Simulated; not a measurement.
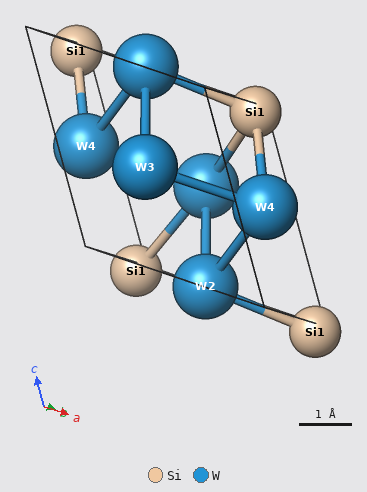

Fig. 1: The input geometry of the first run (ball-and-stick view of the cell of the calculation, seen at an oblique angle; atoms are numbered from 1 in the order of the input). An atom can appear more than once, as a periodic image.

**Two runs on W$_{3}$Si**

System: W$_{3}$Si (Fmm2, 4 atoms in the cell).
Method of the first run: DFT PBE, scalar-relativistic, plane waves, PAW, no spin polarisation.

The structure derives from a Materials Project entry. Text and figures count atoms from 1; the logs count them from 0 in places.

**Input file, the first run**
```yaml
crystal:
  lattice:
    - [-2.6037661908, 2.6037661908, 2.6037661908]
    - [2.6037661908, -2.6037661908, 2.6037661908]
    - [2.6037661908, 2.6037661908, -2.6037661908]
  atoms:
    - { symbol: Si, position: [-0.0432066444, -0.0864132889, -0.0432066444] }
    - { symbol: W, position: [0.5, 0.5, 0.0] }
    - { symbol: W, position: [0.5, 0.0, 0.5] }
    - { symbol: W, position: [0.0, 0.5, 0.5] }
basis:
  ecutwfc: 420
kpoints:
  mp_grid: { grid: [14, 14, 14] }
hamiltonian:
  xc: pbe
scf:
  occupations: { method: gaussian, width: 0.15 }
output:
  forces: true
  stress: true
  eigenvalues: true
```

Launched with:
```bash
dft run input.yaml --threads 2 --pin off --max-ram 5120MiB --backend cpu --events-out ev --progress --plain --runs-dir out
```

Hardware: 2 threads of Arm Neoverse V2, 24 GiB of memory available, shared host.

**Output, shortened to warnings, some set-up lines, iterations and results (the first run)**
```
Basis set: ecut = 420 eV, 1409 PW (Γ), exchange–correlation on 64×64×64 points (8 copies of the dense FFT grid, shifted against one another)
Symmetry: 4 space group operations
k-points: 428 of 2744 (time reversal used)
Initial density: superposition of atomic densities (neutral atoms: chi_scale 0, normalization atom), corrected by the library's trained network
[...]
SCF iter   1: F=—  HF=-31784.641169 eV  |F-HF|=—  |Δ(HF+E_count)|=         —  Δρ=5.54e-3  dr2=2.33e-2  ethr=1.77e-3  ⟨swp⟩=5.0  Hψ=50904  notcnv=0
SCF iter   2: F=—  HF=-31784.638480 eV  |F-HF|=—  |Δ(HF+E_count)|=   2.69e-3  Δρ=3.08e-3  dr2=7.26e-3  ethr=5.07e-5  ⟨swp⟩=1.0  Hψ=15408  notcnv=0
SCF iter   3: F=—  HF=-31784.637625 eV  |F-HF|=—  |Δ(HF+E_count)|=   8.55e-4  Δρ=3.03e-4  dr2=3.83e-5  ethr=1.58e-5  ⟨swp⟩=2.0  Hψ=16653  notcnv=0
SCF iter   4: F=—  HF=-31784.637624 eV  |F-HF|=—  |Δ(HF+E_count)|=   1.56e-6  Δρ=5.82e-5  dr2=2.19e-6  ethr=8.34e-8  ⟨swp⟩=2.7  Hψ=22071  notcnv=0
SCF iter   5: F=-31784.637624 eV  HF=-31784.637624 eV  |F-HF|=7.24e-9  |Δ(HF+E_count)|=   4.69e-8  Δρ=1.23e-5  dr2=8.32e-8  ethr=4.75e-9  ⟨swp⟩=2.0  Hψ=16515  notcnv=0
SCF iter   6: F=-31784.637624 eV  HF=-31784.637624 eV  |F-HF|=5.82e-11  |Δ(HF+E_count)|=   1.86e-8  Δρ=2.38e-6  dr2=4.06e-9  ethr=1.81e-10  ⟨swp⟩=3.6  Hψ=43092  notcnv=0
SCF 1 converged in 6 iterations: F = -31784.637624 eV  dr2 = 4.06e-9
SCF converged after 6 iterations
Free energy (F): -31784.637624 eV
Harris-Foulkes:  -31784.637624 eV  (|F-HF|=5.82e-11)
Internal energy: -31784.580408 eV  (E = F + TS)
E sigma→0 (E₀):  -31784.609016 eV
Entropy (-TS):   -0.057216 eV (-14.304 meV/atom)
Fermi energy:    16.722444 eV
--- Per-component energies (eV) ---
  E_band       = -430.527252
  E_kinetic    = 1388.176382
  E_local      = -2691.182709  (includes V_loc(G=0)·N_el)
  E_nonlocal   = 35.554507
  E_hartree    = 987.117653
  E_xc         = -852.504775
  E_vxc        = -758.703488  (∫ρ·V_xc dr)
  E_paw        = -26201.628659  (= ΣΔE_a)
  E_vpaw       = -378.606878  (= ΣTr[D̂ρ^β])
  E_aug_tail   = -0.000171  (compensation charges beyond the density's cutoff)
  E_ewald      = -4450.112637
  E_smearing   = -0.057216  (= −TS)
  E_closure    = 0.000000  (closes the sum)
  Σ components = -31784.637624   (vs F -31784.637624, Δ=0.00e0)
--- Forces (eV/Å), atoms counted from 1 ---
  atom   1  Si     1.25213649     0.00000000     1.25213649
  atom   2  W      0.42358829     0.00000000    -2.04330575
  atom   3  W      0.36757028     0.00000000     0.36757028
  atom   4  W     -2.04330575     0.00000000     0.42358829
  max |Σ_I F_I| component: 1.07e-5 eV/Å
--- Stress (GPa, compression-positive) ---
        5.357218       0.000000      -3.368843
        0.000000      -0.516270       0.000000
       -3.368843       0.000000       5.357218
  P = ⅓ Tr σ = 3.3994 GPa (33.994 kbar)
```

For the second run the input was changed thus:
```diff
-    - { symbol: Si, position: [-0.0432066444, -0.0864132889, -0.0432066444] }
+    - { symbol: Si, position: [0.0, -0.0432066444, -0.0432066444] }
```

Predict how the results change.

With the same functional and potentials, the second run lies 30.5 meV per atom lower. The pressure goes from 3.40 to 1.80 GPa. The largest force goes from 2.087 to 2.144 eV/Å. The number of SCF iterations is the same. The irreducible k-points go from 428 to 244. On the same kind of shared host the second run took about 0.58 times as long.

**Output, shortened to warnings, some set-up lines, iterations and results (the second run)**
```
Basis set: ecut = 420 eV, 1409 PW (Γ), exchange–correlation on 64×64×64 points (8 copies of the dense FFT grid, shifted against one another)
Symmetry: 8 space group operations
k-points: 244 of 2744 (time reversal used)
Initial density: superposition of atomic densities (neutral atoms: chi_scale 0, normalization atom), corrected by the library's trained network
[...]
SCF iter   1: F=—  HF=-31784.764363 eV  |F-HF|=—  |Δ(HF+E_count)|=         —  Δρ=5.65e-3  dr2=2.70e-2  ethr=1.77e-3  ⟨swp⟩=5.0  Hψ=28985  notcnv=0
SCF iter   2: F=—  HF=-31784.760897 eV  |F-HF|=—  |Δ(HF+E_count)|=   3.47e-3  Δρ=3.13e-3  dr2=8.43e-3  ethr=5.87e-5  ⟨swp⟩=1.0  Hψ=8784  notcnv=0
SCF iter   3: F=—  HF=-31784.759687 eV  |F-HF|=—  |Δ(HF+E_count)|=   1.21e-3  Δρ=3.10e-4  dr2=4.29e-5  ethr=1.83e-5  ⟨swp⟩=2.0  Hψ=9485  notcnv=0
SCF iter   4: F=—  HF=-31784.759684 eV  |F-HF|=—  |Δ(HF+E_count)|=   2.44e-6  Δρ=5.36e-5  dr2=1.91e-6  ethr=9.32e-8  ⟨swp⟩=2.6  Hψ=12797  notcnv=0
SCF iter   5: F=-31784.759684 eV  HF=-31784.759684 eV  |F-HF|=1.27e-8  |Δ(HF+E_count)|=   5.94e-8  Δρ=1.06e-5  dr2=5.09e-8  ethr=4.15e-9  ⟨swp⟩=2.0  Hψ=9405  notcnv=0
SCF iter   6: F=-31784.759684 eV  HF=-31784.759684 eV  |F-HF|=5.24e-10  |Δ(HF+E_count)|=   1.94e-8  Δρ=1.88e-6  dr2=1.71e-9  ethr=1.11e-10  ⟨swp⟩=3.4  Hψ=24263  notcnv=0
SCF 1 converged in 6 iterations: F = -31784.759684 eV  dr2 = 1.71e-9
SCF converged after 6 iterations
Free energy (F): -31784.759684 eV
Harris-Foulkes:  -31784.759684 eV  (|F-HF|=5.24e-10)
Internal energy: -31784.705123 eV  (E = F + TS)
E sigma→0 (E₀):  -31784.732403 eV
Entropy (-TS):   -0.054562 eV (-13.640 meV/atom)
Fermi energy:    16.736581 eV
--- Per-component energies (eV) ---
  E_band       = -430.521793
  E_kinetic    = 1387.334469
  E_local      = -2683.492649  (includes V_loc(G=0)·N_el)
  E_nonlocal   = 35.180536
  E_hartree    = 983.665454
  E_xc         = -852.241382
  E_vxc        = -758.365648  (∫ρ·V_xc dr)
  E_paw        = -26201.517761  (= ΣΔE_a)
  E_vpaw       = -378.509008  (= ΣTr[D̂ρ^β])
  E_aug_tail   = -0.000179  (compensation charges beyond the density's cutoff)
  E_ewald      = -4453.633611
  E_smearing   = -0.054562  (= −TS)
  E_closure    = 0.000000  (closes the sum)
  Σ components = -31784.759684   (vs F -31784.759684, Δ=0.00e0)
--- Forces (eV/Å), atoms counted from 1 ---
  atom   1  Si     1.47831599    -0.00000000    -0.00000000
  atom   2  W      0.33304144     0.00000000     0.00000000
  atom   3  W      0.33304144     0.00000000    -0.00000000
  atom   4  W     -2.14440246     0.00000000    -0.00000000
  max |Σ_I F_I| component: 3.59e-6 eV/Å
--- Stress (GPa, compression-positive) ---
        5.830535      -0.000000       0.000000
       -0.000000      -0.218317       0.000000
        0.000000       0.000000      -0.218317
  P = ⅓ Tr σ = 1.7980 GPa (17.980 kbar)
```

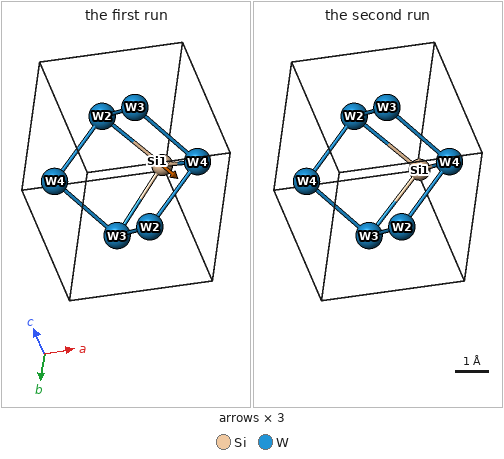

Fig. 2: The two input geometries at one scale (ball-and-stick view of the cell of the calculation, seen at an oblique angle). The orange arrows on the first give the shifts of the atoms relative to the cell, magnified 3 times. Si1 moves most: 0.23 Å. W stays in place. The cell doesn't change. Among the contacts that change: Si1–W2 2.838 → 2.613 Å, Si1–W4 2.389 → 2.379 Å, Si1–W3 2.623 → 2.613 Å.

**The two runs side by side**

```csv
quantity,the first run,the second run
outcome,converged,converged
free energy per atom (eV),−7946.1594,−7946.1899
"energy per atom, smearing taken to zero (eV)",−7946.1523,−7946.1831
gap on the mesh (eV),0.00,0.00
pressure (GPa),3.40,1.80
largest force (eV/Å),2.087,2.144
SCF iterations,6,6
irreducible k-points,428,244
plane waves at Γ,1409,1409
wall time (shared host),25 s,14 s
```

For both runs: Spin–orbit coupling is left out, which matters for W.
